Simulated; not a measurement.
# CaMn₂Ge₂: which moments are parallel?

CaMn₂Ge₂ in the tetragonal space group I4/mmm. Collinear spins, PBEsol. Red arrows stand for moments up, blue ones for moments down; the arrows' direction in space is only a way to draw them. Other atoms are drawn small. Thin lines mark a cell that repeats in the calculation.

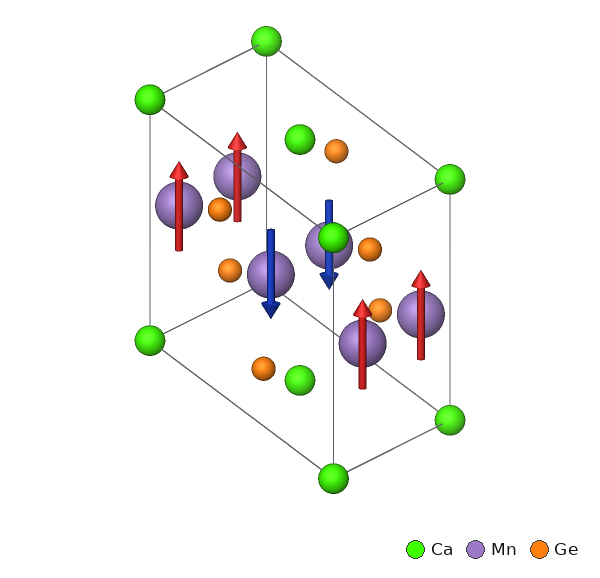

The Mn atoms carry 3.05 μB each, as the program attributes them to the atoms. Counted once each, as many moments point up as down, so the order is antiferromagnetic; the picture shows some atoms more than once. Seen from any one Mn atom, of the 4 Mn at 2.95 Å, 2 are parallel and 2 antiparallel; all four Mn at 4.17 Å are antiparallel; both Mn at 5.44 Å are antiparallel. Whether this order is the lowest in energy takes runs of other orders to tell.

Cost of the run (SCF, PBEsol, spin-polarised, CaMn2Ge2, 10 atoms, k-mesh 14×14×7, cutoff 420 eV): 84 s of wall time on 4 threads of Arm Neoverse V2, shared host.
